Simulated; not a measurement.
## C₃H₁₂GeSi: molecular dynamics

The run: molecular dynamics of C₃H₁₂GeSi, SMILES C[Si](C)(C)[GeH3]. Method and program: RKS revPBE-d4/def2-SVP.

The geometry comes from this level: PBE0-D4/def2-TZVP. Figures and captions count atoms from 1; the log counts them from 0 in places.

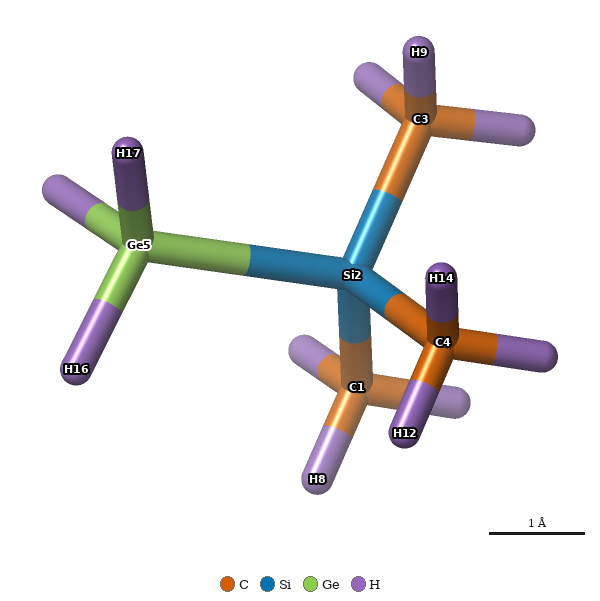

*The starting structure (stick view, seen at a tilt; atoms are numbered from 1 in the order of the input). Sticks mark near contacts.*

Results in brief:

- outcome: finished
- mean temperature over the second half: 214 K
- trajectory: 20 steps, 20 fs
- ensemble: nvt_langevin
- temperature in the input: 300 K
- time step: 1 fs
- potential energy (last step): −67685.3300 eV
- mean-field energy (last step): −67684.2594 eV
- dispersion energy (last step): −1.0706 eV
- SCF solution under orbital rotations (last step): stable
- largest force (length of the vector) (last step): 1.667 eV/Å
- dipole moment (last step): 1.29 D
- hardware: 4 threads of Intel Xeon, 15 GiB of memory available, shared host
- wall time: 38 s (CPU time 2.3 min)
- peak memory: 0.76 GiB

Remarks:

So short a trajectory is not equilibrated. The logged temperature at the start can lie below the typed one, since it is counted over all degrees of freedom.

Input:
```yaml
crystal:
  periodic: [false, false, false]
  atoms:
    - {symbol: C, position_ang: [-0.799053, 0.338840, -1.728375]}
    - {symbol: Si, position_ang: [0.079217, -0.069197, -0.121096]}
    - {symbol: C, position_ang: [1.830651, 0.603387, -0.159182]}
    - {symbol: C, position_ang: [0.111777, -1.927515, 0.137496]}
    - {symbol: Ge, position_ang: [-1.101752, 0.945131, 1.687823]}
    - {symbol: H, position_ang: [-0.837687, 1.417889, -1.896062]}
    - {symbol: H, position_ang: [-0.275588, -0.114773, -2.575373]}
    - {symbol: H, position_ang: [-1.824698, -0.038008, -1.726361]}
    - {symbol: H, position_ang: [2.359472, 0.384306, 0.771581]}
    - {symbol: H, position_ang: [1.836044, 1.686707, -0.301887]}
    - {symbol: H, position_ang: [2.395256, 0.152904, -0.981046]}
    - {symbol: H, position_ang: [-0.899229, -2.340730, 0.170508]}
    - {symbol: H, position_ang: [0.649106, -2.417656, -0.679950]}
    - {symbol: H, position_ang: [0.612413, -2.188713, 1.072966]}
    - {symbol: H, position_ang: [-1.172853, 2.478858, 1.538438]}
    - {symbol: H, position_ang: [-2.553754, 0.433481, 1.785569]}
    - {symbol: H, position_ang: [-0.428524, 0.654587, 3.045054]}
basis:
  gaussian: {orbitals: def2-SVP}
hamiltonian: {xc: {name: revPBE}, dispersion: d4}
md: {timestep: 1 fs, n_steps: 20, ensemble: nvt_langevin, temperature: 300, initial_velocities: maxwell_boltzmann, friction: 0.01, seed: 963}
```

Launch command:
```bash
dft run in.yaml --threads 4 --pin off --events-out ev --progress --plain --max-ram 11315MiB
```

Output:
```
Functional definition: revPBE
  name "revPBE"
  cite "Zhang & Yang, Phys. Rev. Lett. 80, 890 (1998) doi:10.1103/PhysRevLett.80.890"
  cite "Perdew, Burke & Ernzerhof, Phys. Rev. Lett. 77, 3865 (1996) doi:10.1103/PhysRevLett.77.3865"
  parameter kappa = 1.245
  parameter beta = 0.06672455060314922
  exchange = pbe_x(kappa = kappa, mu = beta*pi^2/3)
  correlation = pbe_c(beta = beta)
1717 factors; their error is unknown
mean field evaluation 1: about -67667.5455 eV, gradient 8.4e1 eV
mean field evaluation 2: about -67646.0088 eV, gradient 1.2e2 eV
mean field evaluation 4: about -67684.5478 eV, gradient 5.8e0 eV
mean field evaluation 8: about -67684.6394 eV, gradient 4.2e-2 eV
mean field evaluation 16: about -67684.5466 eV, gradient 8.9e-5 eV
mean field -67684.54656375 eV, -2487.3612079843 hartree, gradient 9.5e-6 eV, S^2 0.000000; 0 other end points of the search recorded, 0 dependent functions left out
the calculation of the forces begins
reference -67684.54661867 eV, -2487.3612100028 hartree; 38, 38 occupied and 114, 114 virtual orbitals, 1717 factors
md step     0: t =     0.00 fs  T =   282.4 K  F+E_penalty+E_count = -67685.63884162 eV  E_kin = 0.620448 eV  (27 SCF iters)
these checks for a lower state are left out or cut short: starts, cluster_reference, orbital_swaps, neighbouring_geometries, increment
1717 factors; their error is unknown
mean field -67684.51857422 eV, -2487.3601793883 hartree, gradient 1.9e-5 eV, S^2 0.000000; 0 other end points of the search recorded, 0 dependent functions left out
[... from here on the field's lines of each further geometry are left out, up to the last ...]
md step     1: t =     1.00 fs  T =   275.6 K  F+E_penalty+E_count = -67685.61212044 eV  E_kin = 0.605647 eV  (29 SCF iters, 3 dispersion substeps)
md step     2: t =     2.00 fs  T =   243.0 K  F+E_penalty+E_count = -67685.50148420 eV  E_kin = 0.534068 eV  (29 SCF iters, 3 dispersion substeps)
md step     3: t =     3.00 fs  T =   189.2 K  F+E_penalty+E_count = -67685.37378422 eV  E_kin = 0.415799 eV  (28 SCF iters, 3 dispersion substeps)
md step     4: t =     4.00 fs  T =   174.6 K  F+E_penalty+E_count = -67685.29259298 eV  E_kin = 0.383600 eV  (29 SCF iters, 3 dispersion substeps)
md step     5: t =     5.00 fs  T =   153.6 K  F+E_penalty+E_count = -67685.27749773 eV  E_kin = 0.337553 eV  (29 SCF iters, 3 dispersion substeps)
md step     6: t =     6.00 fs  T =   178.5 K  F+E_penalty+E_count = -67685.31247830 eV  E_kin = 0.392189 eV  (28 SCF iters, 3 dispersion substeps)
md step     7: t =     7.00 fs  T =   196.2 K  F+E_penalty+E_count = -67685.34451519 eV  E_kin = 0.431042 eV  (29 SCF iters, 3 dispersion substeps)
md step     8: t =     8.00 fs  T =   196.7 K  F+E_penalty+E_count = -67685.32518071 eV  E_kin = 0.432178 eV  (30 SCF iters, 3 dispersion substeps)
md step     9: t =     9.00 fs  T =   198.4 K  F+E_penalty+E_count = -67685.27719706 eV  E_kin = 0.435941 eV  (30 SCF iters, 3 dispersion substeps)
md step    10: t =    10.00 fs  T =   205.2 K  F+E_penalty+E_count = -67685.27320294 eV  E_kin = 0.450938 eV  (29 SCF iters, 3 dispersion substeps)
md step    11: t =    11.00 fs  T =   236.5 K  F+E_penalty+E_count = -67685.33768501 eV  E_kin = 0.519747 eV  (30 SCF iters, 3 dispersion substeps)
md step    12: t =    12.00 fs  T =   245.1 K  F+E_penalty+E_count = -67685.40133669 eV  E_kin = 0.538671 eV  (29 SCF iters, 3 dispersion substeps)
md step    13: t =    13.00 fs  T =   245.3 K  F+E_penalty+E_count = -67685.40622429 eV  E_kin = 0.539004 eV  (29 SCF iters, 3 dispersion substeps)
md step    14: t =    14.00 fs  T =   236.1 K  F+E_penalty+E_count = -67685.37089608 eV  E_kin = 0.518769 eV  (29 SCF iters, 3 dispersion substeps)
md step    15: t =    15.00 fs  T =   210.5 K  F+E_penalty+E_count = -67685.32938815 eV  E_kin = 0.462467 eV  (29 SCF iters, 3 dispersion substeps)
md step    16: t =    16.00 fs  T =   189.8 K  F+E_penalty+E_count = -67685.30769873 eV  E_kin = 0.417161 eV  (29 SCF iters, 3 dispersion substeps)
md step    17: t =    17.00 fs  T =   183.0 K  F+E_penalty+E_count = -67685.31948732 eV  E_kin = 0.402233 eV  (29 SCF iters, 3 dispersion substeps)
md step    18: t =    18.00 fs  T =   197.1 K  F+E_penalty+E_count = -67685.34369089 eV  E_kin = 0.433082 eV  (30 SCF iters, 3 dispersion substeps)
md step    19: t =    19.00 fs  T =   196.8 K  F+E_penalty+E_count = -67685.34059352 eV  E_kin = 0.432537 eV  (30 SCF iters, 3 dispersion substeps)
the calculation of the forces begins
reference -67684.25944663 eV, -2487.3506566248 hartree; 38, 38 occupied and 114, 114 virtual orbitals, 1717 factors
1717 factors; their error is unknown
mean field evaluation 192: about -67684.2594 eV, gradient 4.0e-2 eV
mean field -67684.25939101 eV, -2487.3506545807 hartree, gradient 1.8e-5 eV, S^2 0.000000; 1 other end points of the search recorded, 0 dependent functions left out
the calculation of the forces begins
reference -67684.25944663 eV, -2487.3506566248 hartree; 38, 38 occupied and 114, 114 virtual orbitals, 1717 factors
md step    20: t =    20.00 fs  T =   208.0 K  F+E_penalty+E_count = -67685.32994252 eV  E_kin = 0.457133 eV  (30 SCF iters, 3 dispersion substeps)
```

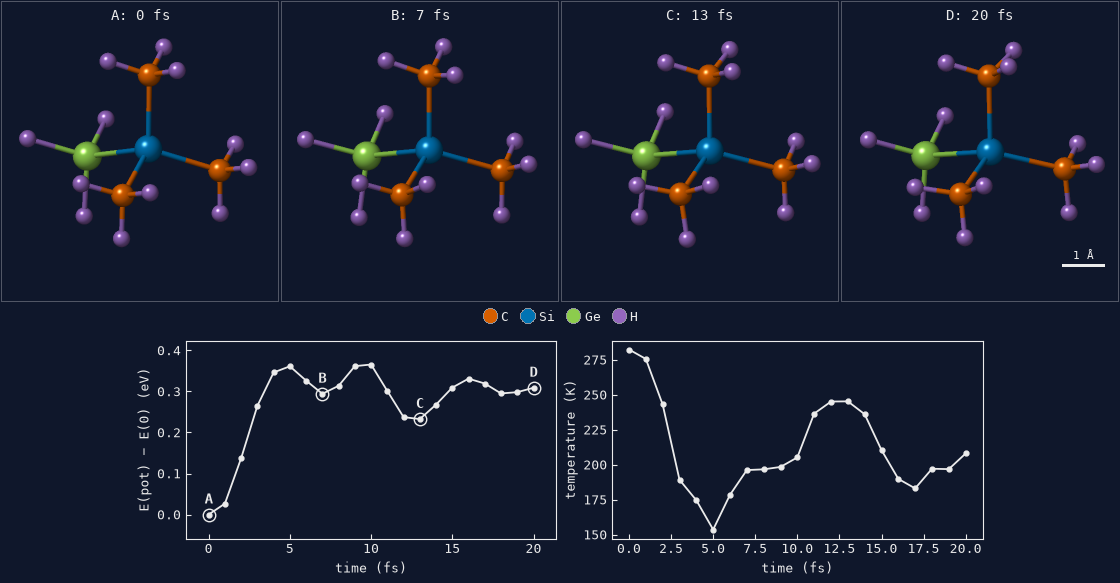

*Frames of the molecular dynamics (ball-and-stick, seen at a tilt) above the curves, on which the letters mark them.*

The trajectory kept here has 21 frames over 20 fs. The temperature starts at 282 K, ranges from 154 to 282 K and averages 214 K over the second half. The potential energy ends 0.309 eV above its first value. After an unweighted best fit of the last frame on the first, the root-mean-square displacement is 0.16 Å, and H10 has moved furthest (0.26 Å).

```
Total energy: -67685.32999814 eV, -2487.3899986672 hartree
Atom 0 at    -0.796581     0.320263    -1.848133 Å, force    -1.293228    -0.468844     0.563137 eV/Å
Atom 1 at     0.008325    -0.137148    -0.175362 Å, force     0.399108     0.467453     0.120502 eV/Å
Atom 2 at     1.790499     0.558920    -0.177443 Å, force    -0.626679     0.600499    -0.767263 eV/Å
Atom 3 at     0.145987    -1.980204     0.217363 Å, force    -0.393154     1.121866     0.858206 eV/Å
Atom 4 at    -1.089047     0.974974     1.709997 Å, force     0.136059    -0.502994    -1.336793 eV/Å
Atom 5 at    -0.875896     1.403352    -1.967408 Å, force     0.186012     0.650999     0.084295 eV/Å
Atom 6 at    -0.312075    -0.061950    -2.743603 Å, force     0.617150    -0.377724    -0.442972 eV/Å
Atom 7 at    -1.865473    -0.026268    -1.923380 Å, force     0.401760    -0.028614     0.192078 eV/Å
Atom 8 at     2.215539     0.463283     0.818606 Å, force     0.241061     0.481819     0.765382 eV/Å
Atom 9 at     1.773072     1.603530    -0.598389 Å, force     0.070708    -0.238693     0.734745 eV/Å
Atom 10 at     2.514927     0.053207    -0.817182 Å, force     0.134970    -0.692069    -0.598697 eV/Å
Atom 11 at    -0.787161    -2.484195     0.104793 Å, force    -1.520139    -0.631896    -0.173274 eV/Å
Atom 12 at     0.794170    -2.427562    -0.500137 Å, force     1.307305    -0.759063    -0.702837 eV/Å
Atom 13 at     0.428128    -2.136342     1.279138 Å, force     0.428874    -0.020563    -0.204702 eV/Å
Atom 14 at    -1.046529     2.473436     1.495372 Å, force    -0.006394     0.736188    -0.012896 eV/Å
Atom 15 at    -2.542905     0.554620     1.859028 Å, force    -0.611398    -0.133317     0.059385 eV/Å
Atom 16 at    -0.403374     0.639909     2.999250 Å, force     0.527985    -0.205049     0.861704 eV/Å
Dipole moment:     0.081479    -0.144086    -0.210820 e Å
```

Trajectory as extended XYZ (Å, eV, eV/Å), 6 of the 21 frames kept, from step=0 to step=20:
```
17
Properties=species:S:1:pos:R:3:forces:R:3 step=0 time_fs=0.0 energy=-67685.63884 temperature=282.4
C    -0.7991    0.3388   -1.7284    0.0777  -0.0348   0.1534
Si    0.0792   -0.0692   -0.1211   -0.1280   0.1086   0.1929
C     1.8307    0.6034   -0.1592   -0.1660  -0.0582   0.0102
C     0.1118   -1.9275    0.1375   -0.0069   0.1748  -0.0178
Ge   -1.1018    0.9451    1.6878    0.0739  -0.0622  -0.1102
H    -0.8377    1.4179   -1.8961   -0.0196   0.5522  -0.0871
H    -0.2756   -0.1148   -2.5754    0.2692  -0.2327  -0.4293
H    -1.8247   -0.0380   -1.7264   -0.5249  -0.1931  -0.0001
H     2.3595    0.3843    0.7716    0.2721  -0.1123   0.4756
H     1.8360    1.6867   -0.3019    0.0040   0.5543  -0.0738
H     2.3953    0.1529   -0.9810    0.2839  -0.2320  -0.4199
H    -0.8992   -2.3407    0.1705   -0.5170  -0.2126   0.0163
H     0.6491   -2.4177   -0.6800    0.2745  -0.2459  -0.4183
H     0.6124   -2.1887    1.0730    0.2569  -0.1350   0.4782
H    -1.1729    2.4789    1.5384   -0.0147   0.2558  -0.0198
H    -2.5538    0.4335    1.7856   -0.2424  -0.0821   0.0200
H    -0.4285    0.6546    3.0451    0.1072  -0.0448   0.2297
17
Properties=species:S:1:pos:R:3:forces:R:3 step=4 time_fs=4.0 energy=-67685.29259 temperature=174.6
C    -0.8135    0.3390   -1.7549    0.3074  -0.4854  -0.3959
Si    0.0711   -0.0892   -0.1357   -0.3732   1.0012   0.5037
C     1.8122    0.5988   -0.1660    0.7058  -0.0701   0.2016
C     0.1096   -1.9084    0.1604    0.6790  -2.1822  -0.8180
Ge   -1.0980    0.9482    1.6944    0.1740  -0.4130  -0.7177
H    -0.8265    1.4489   -1.8809   -0.1260  -0.3137  -0.0952
H    -0.2076   -0.1305   -2.6044   -0.7064   0.4308   0.5572
H    -1.8588   -0.0769   -1.7336    0.4687   0.2767  -0.2397
H     2.3297    0.4554    0.8197   -0.1049  -0.3403  -0.3948
H     1.8273    1.7057   -0.2771    0.0003  -0.1541  -0.4994
H     2.3673    0.0499   -0.9891   -0.0596   0.6574   0.5330
H    -0.9689   -2.3380    0.1376    1.5539   0.1867   0.0271
H     0.8153   -2.3900   -0.6528   -1.4897   0.5368   0.6728
H     0.6988   -2.2448    1.0622   -0.7970   0.4170  -0.0076
H    -1.0816    2.4607    1.5511   -0.2163   0.6492  -0.0864
H    -2.5069    0.3808    1.8592   -0.5755   0.0173  -0.0718
H    -0.4647    0.6706    3.0291    0.5596  -0.2142   0.8310
17
Properties=species:S:1:pos:R:3:forces:R:3 step=8 time_fs=8.0 energy=-67685.32518 temperature=196.7
C    -0.8160    0.3371   -1.7918   -0.2665   0.1176   1.3310
Si    0.0618   -0.1079   -0.1494   -0.5108   1.4217   0.7219
C     1.8066    0.5890   -0.1678   -0.3364   0.9566   0.4290
C     0.1164   -1.9191    0.1782    1.0432  -0.1834   0.7086
Ge   -1.0953    0.9537    1.6996    0.1340  -0.1198   0.3992
H    -0.8082    1.4507   -1.8845   -0.1735  -0.3515  -0.1266
H    -0.2074   -0.1107   -2.5701    0.1899  -0.2848  -0.8718
H    -1.8555   -0.0785   -1.7694    0.3371   0.2649  -0.2964
H     2.2813    0.4799    0.8244    0.1819  -0.3876   0.0274
H     1.8059    1.7088   -0.3226    0.0595  -0.7137  -0.4085
H     2.3349    0.0181   -0.9419    0.6082   0.1757  -0.2606
H    -0.8844   -2.3227    0.1061   -0.6190  -0.7291  -0.0192
H     0.7929   -2.3015   -0.5754    0.1648  -0.6986  -1.1185
H     0.6664   -2.2479    1.0975   -0.6470   0.4047   0.0890
H    -1.0192    2.5321    1.5475   -0.3293  -0.3888   0.0670
H    -2.5463    0.3509    1.9090    0.1793   0.4381  -0.1862
H    -0.4413    0.6518    3.1232   -0.0156   0.0780  -0.4851
17
Properties=species:S:1:pos:R:3:forces:R:3 step=12 time_fs=12.0 energy=-67685.40134 temperature=245.1
C    -0.8210    0.3357   -1.8167    1.7571  -0.2205   0.6754
Si    0.0506   -0.1262   -0.1612   -0.5261   1.4171   0.5046
C     1.7959    0.5835   -0.1657   -0.2720  -0.3585  -0.3504
C     0.1325   -1.9369    0.2070   -0.2774  -0.1859  -1.5754
Ge   -1.0930    0.9605    1.7052    0.2631   0.1810   0.4572
H    -0.8072    1.4340   -1.9094   -0.1346   0.1363  -0.1122
H    -0.2064   -0.1115   -2.6306   -0.2183   0.0997  -0.0811
H    -1.8159   -0.0591   -1.8319   -1.2593  -0.3488  -0.2118
H     2.2408    0.4710    0.8252    0.3402  -0.0353   0.4461
H     1.7976    1.6403   -0.4466    0.0505   0.4777  -0.0952
H     2.3941    0.0187   -0.9024    0.2645  -0.0300  -0.1018
H    -0.8627   -2.3833    0.0601   -0.2219  -0.2558   0.2127
H     0.7631   -2.3107   -0.6318    0.1306  -0.3986   0.2807
H     0.5513   -2.1830    1.1714    0.3633  -0.2463   0.7362
H    -1.0016    2.5724    1.5378   -0.3164  -0.8225   0.1443
H    -2.5595    0.3885    1.9082    0.2210   0.4256  -0.1572
H    -0.4269    0.6385    3.1491   -0.1644   0.1646  -0.7722
17
Properties=species:S:1:pos:R:3:forces:R:3 step=16 time_fs=16.0 energy=-67685.30770 temperature=189.8
C    -0.8068    0.3286   -1.8330   -0.4009  -0.1254  -0.3865
Si    0.0325   -0.1355   -0.1683   -0.1957   1.0298   0.2608
C     1.7891    0.5738   -0.1679    0.6290  -0.1830  -0.6184
C     0.1445   -1.9543    0.2228   -0.7208  -1.5036  -1.1150
Ge   -1.0905    0.9680    1.7073    0.3807  -0.4371  -0.4182
H    -0.8332    1.4628   -1.9405    0.0263  -0.9068   0.0479
H    -0.2432   -0.1103   -2.7204   -0.3507   0.3720   0.6535
H    -1.8756   -0.0615   -1.8921    0.7850   0.3573   0.0511
H     2.2277    0.4512    0.8576   -0.0577   0.5069  -0.3950
H     1.7901    1.6173   -0.5821    0.0391  -0.1582   0.7199
H     2.4872    0.0354   -0.8762   -0.4676  -0.0413   0.3494
H    -0.8746   -2.4695    0.0461    0.9856   0.5743   0.4535
H     0.7856   -2.3821   -0.6556   -0.3474   0.2008   1.6359
H     0.4772   -2.1496    1.2995    0.0430  -0.0521  -1.2606
H    -1.0195    2.4944    1.5208   -0.1601   0.3027   0.0333
H    -2.5348    0.4705    1.8928   -0.3799   0.0811  -0.0534
H    -0.4233    0.6410    3.0704    0.1920  -0.0174   0.0418
17
Properties=species:S:1:pos:R:3:forces:R:3 step=20 time_fs=20.0 energy=-67685.32994 temperature=208.0
C    -0.7966    0.3203   -1.8481   -1.2932  -0.4688   0.5631
Si    0.0083   -0.1371   -0.1754    0.3991   0.4675   0.1205
C     1.7905    0.5589   -0.1774   -0.6267   0.6005  -0.7673
C     0.1460   -1.9802    0.2174   -0.3932   1.1219   0.8582
Ge   -1.0890    0.9750    1.7100    0.1361  -0.5030  -1.3368
H    -0.8759    1.4034   -1.9674    0.1860   0.6510   0.0843
H    -0.3121   -0.0619   -2.7436    0.6171  -0.3777  -0.4430
H    -1.8655   -0.0263   -1.9234    0.4018  -0.0286   0.1921
H     2.2155    0.4633    0.8186    0.2411   0.4818   0.7654
H     1.7731    1.6035   -0.5984    0.0707  -0.2387   0.7347
H     2.5149    0.0532   -0.8172    0.1350  -0.6921  -0.5987
H    -0.7872   -2.4842    0.1048   -1.5201  -0.6319  -0.1733
H     0.7942   -2.4276   -0.5001    1.3073  -0.7591  -0.7028
H     0.4281   -2.1363    1.2791    0.4289  -0.0206  -0.2047
H    -1.0465    2.4734    1.4954   -0.0064   0.7362  -0.0129
H    -2.5429    0.5546    1.8590   -0.6114  -0.1333   0.0594
H    -0.4034    0.6399    2.9992    0.5280  -0.2050   0.8617
```
